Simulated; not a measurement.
## Single-point calculation of Li3Nb2O6 (charge +1)

The run: single-point calculation of Li3Nb2O6 (defect cell, 11 atoms in the cell, total charge +1). Method and program: DFT PBE, scalar-relativistic, plane waves, PAW, PAW set soft_1, no spin polarisation.

The structure derives from an entry of the Crystallography Open Database. Figures and captions count atoms from 1; the log counts them from 0 in places.

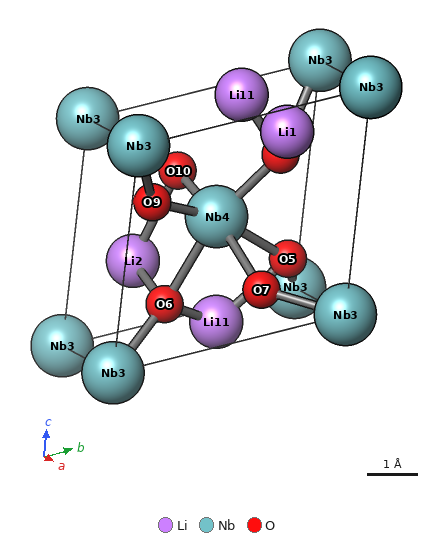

*The input geometry (ball-and-stick view of the reduced cell, seen slightly off an axis; atoms are numbered from 1 in the order of the input).*

The input
```yaml
crystal:
  lattice:
    - [2.5949299914, 1.4981835291, 4.6726974601]
    - [-2.5949299914, 1.4981835291, 4.6726974601]
    - [0.0, -2.9963670581, 4.6726974601]
  atoms:
    - { symbol: Li, position: [0.2816176662, 0.2816176662, 0.2816176662] }
    - { symbol: Li, position: [0.7816176662, 0.7816176662, 0.7816176662] }
    - { symbol: Nb, position: [0.000479171, 0.000479171, 0.000479171] }
    - { symbol: Nb, position: [0.500479171, 0.500479171, 0.500479171] }
    - { symbol: O, position: [0.1105327098, 0.3579855023, 0.7210549507] }
    - { symbol: O, position: [0.7210549507, 0.1105327098, 0.3579855023] }
    - { symbol: O, position: [0.3579855023, 0.7210549507, 0.1105327098] }
    - { symbol: O, position: [0.2210549507, 0.8579855023, 0.6105327098] }
    - { symbol: O, position: [0.8579855023, 0.6105327098, 0.2210549507] }
    - { symbol: O, position: [0.6105327098, 0.2210549507, 0.8579855023] }
    - { symbol: Li, position: [0.4292481607, -0.0046119801, 0.584865779] }
total_charge: 1
basis:
  ecutwfc: 420
kpoints:
  mp_grid: { grid: [6, 6, 6] }
hamiltonian:
  xc: pbe
  pseudopotentials: { kind: paw, paw: { folder: soft_1 } }
scf:
  occupations: { method: gaussian, width: 0.05 }
output:
  forces: true
  stress: true
  eigenvalues: true
  write_density: true
  write_potential: true
  elf: true
  volumetric_format: npy
```

Hardware: 4 threads of Arm Neoverse N1, 98 GiB of memory available, shared host.

Command:
```bash
dft run input.yaml --threads 4 --pin off --max-ram 8192MiB --backend cpu --events-out ev --progress --plain --runs-dir out
```

The program's output
```
Engine: dft, aarch64-unknown-linux-gnu
Pseudopotentials: kind: paw
Pseudopotential: Li, paw, valence charge 3, recommended cutoff 420 eV (normal), [file]
Pseudopotential: Nb, paw, valence charge 13, recommended cutoff 420 eV (normal), [file]
Pseudopotential: O, paw, valence charge 6, recommended cutoff 420 eV (normal), [file]
Functional definition: PBE
  parameter kappa = 0.804
  parameter beta = 0.06672455060314922
  exchange = pbe_x(kappa = kappa, mu = beta*pi^2/3)
  correlation = pbe_c(beta = beta)
Crystal: 11 atoms, lattice volume = 108.996 Å³
Basis set: ecut = 420 eV, 2139 PW (Γ), exchange–correlation on 80×80×80 points (8 copies of the dense FFT grid, shifted against one another)
Bands: 46, of which v1, the nominal top of the filled ones, is band 35 counted from 1 (34 counted from 0)
Symmetry: 1 space group operations
Space group: P1 (ITA 1), of the structure as read, at distance tolerance 4.8e-5 Å
k-points: 112 of 216 (time reversal used)
Non-local potential: Li, projectors of the file, l = 0: 3, l = 1: 2, l = 2: 1
Non-local potential: Nb, projectors of the file, l = 0: 3, l = 1: 2, l = 2: 2, l = 3: 1
Non-local potential: O, projectors of the file, l = 0: 2, l = 1: 2, l = 2: 1
PAW form: soft (Blöchl's): semilocal exchange-correlation on the pseudo side does not see the compensation charge
PAW one-centre angular grid: Li, 110 points (default); XC on 96 Gauss nodes
PAW one-centre angular grid: Nb, 590 points (default); XC on 64 Gauss nodes
PAW one-centre angular grid: O, 110 points (default); XC on 64 Gauss nodes
Initial density: superposition of atomic densities (chi_scale 0.1, normalization cell, long waves kept (reshape's long-wave potential 0.01 eV rms))
Initial wavefunctions: pseudopotential atomic-orbital guess
Functional: x = pbe(κ = 0.804, μ = 0.2195149727645171), c = pbe(β = 0.06672455060314922)
SCF iter   1: F=—  HF=-13146.452175 eV  |F-HF|=—  |Δ(HF+E_count)|=         —  Δρ=1.10e-1  dr2=1.33e1  ethr=3.10e-3  ⟨swp⟩=6.0  Hψ=20868  notcnv=0  defer=13
preconditioner: auto → Resta (q_TF=auto, 2.534 Å⁻¹)  ε∞=4.8  [insulator: Δε(μ)=3.883 eV  Ē_g=12.699 eV  σ=0.050 eV  W_gap=1.00  n_scr=26 (ndim 8)  ℏωp=24.6 eV  f_vac=0.000  D(μ)=0.00/eV (n_scr^D=0)  ε∞_Penn≈4.8]
SCF iter   2: F=—  HF=-13143.830480 eV  |F-HF|=—  |Δ(HF+E_count)|=    2.62e0  Δρ=4.97e-2  dr2=3.09e0  ethr=3.10e-3  ⟨swp⟩=2.0  Hψ=9408  notcnv=0  defer=560
SCF iter   3: F=—  HF=-13143.228592 eV  |F-HF|=—  |Δ(HF+E_count)|=   6.02e-1  Δρ=1.03e-2  dr2=1.36e-1  ethr=3.10e-3  ⟨swp⟩=2.0  Hψ=7310  notcnv=0  defer=560
SCF iter   4: F=—  HF=-13143.230652 eV  |F-HF|=—  |Δ(HF+E_count)|=   2.06e-3  Δρ=2.04e-3  dr2=5.19e-3  ethr=1.94e-4  ⟨swp⟩=2.8  Hψ=10045  notcnv=0  defer=560
SCF iter   5: F=—  HF=-13143.234550 eV  |F-HF|=—  |Δ(HF+E_count)|=   3.90e-3  Δρ=5.13e-4  dr2=3.92e-4  ethr=7.42e-6  ⟨swp⟩=2.0  Hψ=8280  notcnv=0  defer=560
SCF iter   6: F=—  HF=-13143.234852 eV  |F-HF|=—  |Δ(HF+E_count)|=   3.02e-4  Δρ=1.59e-4  dr2=2.82e-5  ethr=5.61e-7  ⟨swp⟩=2.0  Hψ=6836  notcnv=0  defer=560
SCF iter   7: F=—  HF=-13143.234872 eV  |F-HF|=—  |Δ(HF+E_count)|=   1.97e-5  Δρ=3.37e-5  dr2=1.58e-6  ethr=4.03e-8  ⟨swp⟩=2.0  Hψ=6706  notcnv=0  defer=560
SCF iter   8: F=—  HF=-13143.234874 eV  |F-HF|=—  |Δ(HF+E_count)|=   1.78e-6  Δρ=8.65e-6  dr2=1.17e-7  ethr=2.26e-9  ⟨swp⟩=2.1  Hψ=7381  notcnv=0  defer=560
SCF iter   9: F=-13143.234874 eV  HF=-13143.234874 eV  |F-HF|=2.68e-9  |Δ(HF+E_count)|=   1.35e-7  Δρ=2.03e-6  dr2=4.72e-9  ethr=1.43e-10  ⟨swp⟩=15.5  Hψ=35619  notcnv=0
SCF 1 converged in 9 iterations: F = -13143.234874 eV  dr2 = 4.72e-9
  greatest PAW one-centre occupation: 1.001 electrons in one spin orbital (limit 2), on the Li atom at site 10 (counted from 0), in its partial waves of l = 0
```

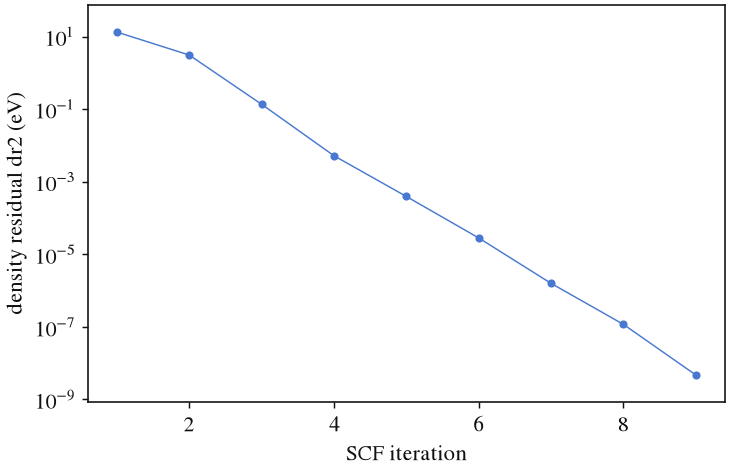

*Convergence of the self-consistent field: density residual dr2 against the SCF iteration.*

The residual falls at every step.

```
SCF converged after 9 iterations
Free energy (F): -13143.234874 eV
Harris-Foulkes:  -13143.234874 eV  (|F-HF|=2.68e-9)
Internal energy: -13143.234874 eV  (E = F + TS)
E sigma→0 (E₀):  -13143.234874 eV
Fermi energy:    9.150817 eV
--- Per-component energies (eV) ---
  E_band       = -586.051493
  E_kinetic    = 1801.233504
  E_local      = -4259.573270  (includes V_loc(G=0)·N_el)
  E_nonlocal   = 432.701637
  E_hartree    = 1480.141399
  E_xc         = -784.000874
  E_vxc        = -978.704210  (∫ρ·V_xc dr)
  E_paw        = -7208.101323  (= ΣΔE_a)
  E_vpaw       = -541.996852  (= ΣTr[D̂ρ^β])
  E_aug_tail   = 0.005455  (compensation charges beyond the density's cutoff)
  E_ewald      = -4605.641402
  E_smearing   = -0.000000  (= −TS)
  E_closure    = -0.000000  (closes the sum)
  E_deformation_potential = 18.560449  (in the stress; not in F)
  Σ components = -13143.234874   (vs F -13143.234874, Δ=0.00e0)
--- Forces (eV/Å), atoms counted from 1 ---
  atom   1  Li    -1.57851375     1.50641490    -1.15224295
  atom   2  Li     0.61391520    -0.20458543     0.82288373
  atom   3  Nb    -1.44370690    -2.82289103    -0.75371116
  atom   4  Nb     0.90152124     0.41341951     0.38908401
  atom   5  O      0.73961147     0.32159771    -0.41999232
  atom   6  O      0.21691746     0.80631171     0.94648539
  atom   7  O     -0.23241963     0.71860317    -0.38478930
  atom   8  O     -0.75516365    -0.46901678    -0.94103413
  atom   9  O     -0.24516270    -0.17856118     0.09251725
  atom  10  O     -0.05048836     0.16229489    -0.01295551
  atom  11  Li     1.83349451    -0.25359347     1.41377185
  max |Σ_I F_I| component: 1.68e-5 eV/Å
--- Stress (GPa, compression-positive) ---
       15.349002       4.651806       1.336895
        4.651815      20.859153       2.973124
        1.336870       2.973017      17.454858
  P = ⅓ Tr σ = 17.8877 GPa (178.877 kbar)
--- Band table (eV; the first three rows and the last of 112) ---
  k-point 0: bands = ["-46.7855", "-46.6061", "-35.9968", "-35.4393", "-35.0171", "-23.1938", "-22.9912", "-22.9172", "-22.8414", "-22.7739", "-22.7051", "-9.5236", "-8.9714", "-8.6851", "-8.4577", "-7.7565", "-7.5934", "2.7706", "3.2423", "3.3187", "3.3528", "3.5323", "4.1639", "5.0254", "5.2230", "5.3366", "5.9611", "6.0246", "6.2808", "6.5331", "6.7799", "6.8552", "6.9654", "7.3377", "7.4916", "10.8294", "11.0619", "11.4613", "12.2886", "12.5410", "12.7038", "14.6925", "14.8452", "14.9854", "16.7958", "17.2435"]
  k-point 1: bands = ["-46.7853", "-46.6062", "-35.9973", "-35.4394", "-35.0171", "-23.1876", "-22.9847", "-22.9096", "-22.8470", "-22.7803", "-22.7135", "-9.4463", "-8.9202", "-8.6350", "-8.5230", "-7.8259", "-7.6773", "2.8803", "3.1856", "3.3640", "3.5536", "3.7616", "4.2118", "4.8408", "4.9538", "5.2354", "5.8679", "6.0102", "6.2920", "6.4363", "6.7556", "6.9203", "7.0441", "7.2532", "7.4400", "10.8840", "11.1591", "11.3870", "12.3037", "12.5907", "12.7238", "14.8223", "15.0111", "15.0520", "16.7467", "17.1526"]
  k-point 2: bands = ["-46.7851", "-46.6063", "-35.9983", "-35.4395", "-35.0171", "-23.1748", "-22.9693", "-22.8922", "-22.8600", "-22.7935", "-22.7330", "-9.2435", "-8.7858", "-8.6912", "-8.5093", "-8.0015", "-7.8763", "3.1146", "3.3009", "3.6102", "3.9234", "4.0392", "4.3180", "4.4020", "4.7174", "4.9681", "5.4695", "5.7591", "6.2097", "6.4186", "6.7419", "6.9798", "7.0629", "7.1434", "7.4352", "11.0320", "11.3201", "11.7029", "12.0331", "12.5154", "12.6313", "14.9643", "15.3954", "15.7184", "16.6527", "16.9423"]
  k-point 111: bands = ["-46.7852", "-46.6063", "-35.9972", "-35.4394", "-35.0171", "-23.1797", "-22.9576", "-22.8790", "-22.8683", "-22.7990", "-22.7452", "-9.1137", "-8.8701", "-8.6379", "-8.3320", "-8.2108", "-7.9777", "3.4189", "3.7646", "3.9915", "4.0897", "4.1977", "4.3886", "4.5410", "4.6264", "4.8532", "4.9595", "5.2164", "5.2948", "6.1860", "6.7907", "6.8428", "7.0781", "7.1120", "7.3533", "11.5965", "12.0381", "12.1005", "12.1533", "12.2515", "12.3851", "15.4447", "15.8607", "15.8807", "16.0090", "16.1137"]
```

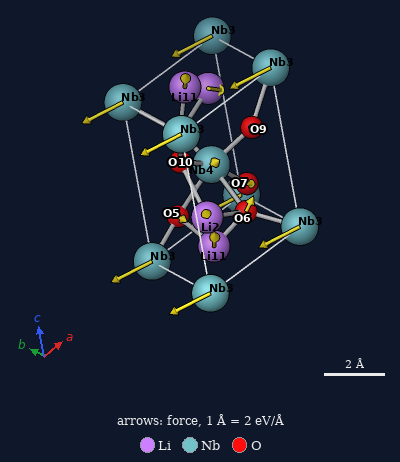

*Forces on the atoms as yellow arrows (ball-and-stick view of the reduced cell, seen slightly off an axis; atoms are numbered from 1 in the order of the input); the smallest are left out.*

The largest act on Nb3 (3.26 eV/Å); Li1 (2.47 eV/Å); Li11 (2.33 eV/Å); O8 (1.29 eV/Å), among others. The geometry is not a stationary point of this energy.

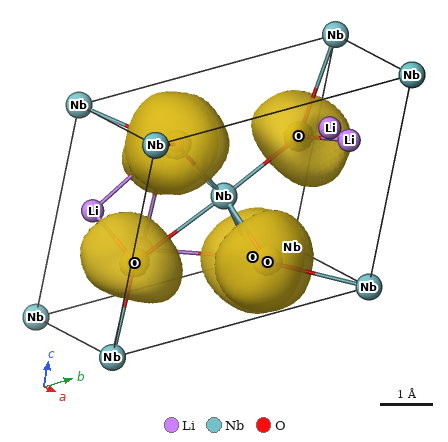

*Isosurface of the electron localisation function at 0.6 (yellow), seen slightly off an axis. Only the valence region is drawn (cores and ρ < 0.01 e/Å³ removed). Sticks mark near contacts. The outline is the calculation cell.*

Profiles from the grid: Li–O (1.61 Å): the ELF is about 0.65 at the midpoint. Nb–O (1.88 Å): the ELF peaks at about 0.80 in the valence shell of O, 0.6 Å from its nucleus, and drops to about 0.30 between the two atoms. In a PAW calculation such maps are meaningful between the atoms, not at the nuclei.

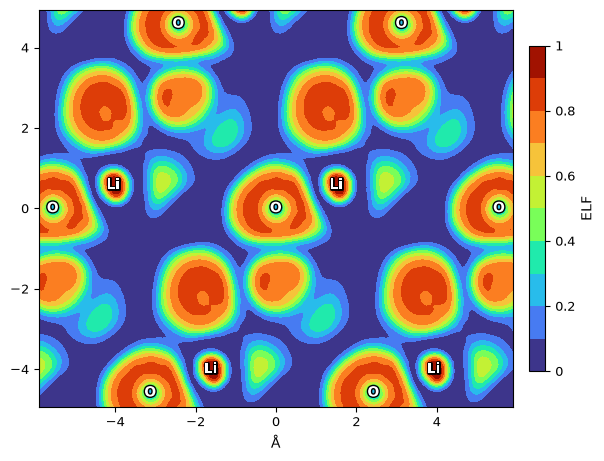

*Electron localisation function on the (001) plane of the calculation cell.*

The section cuts through O and Li sites. Li–O (1.62 Å): the ELF is about 0.60 at the midpoint. The strong features right at Li lie inside the PAW spheres (semicore, d or f shells) and say nothing about bonding.

Summary

```tsv
quantity	value
outcome	converged
electrons treated	70
free energy	−13143.2349 eV
Fermi energy	9.151 eV
gap on the k-point mesh	3.29 eV
pressure	17.89 GPa
largest force (length of the vector)	3.259 eV/Å
wall time	40 s (CPU time 2.6 min)
peak memory	0.69 GiB
```
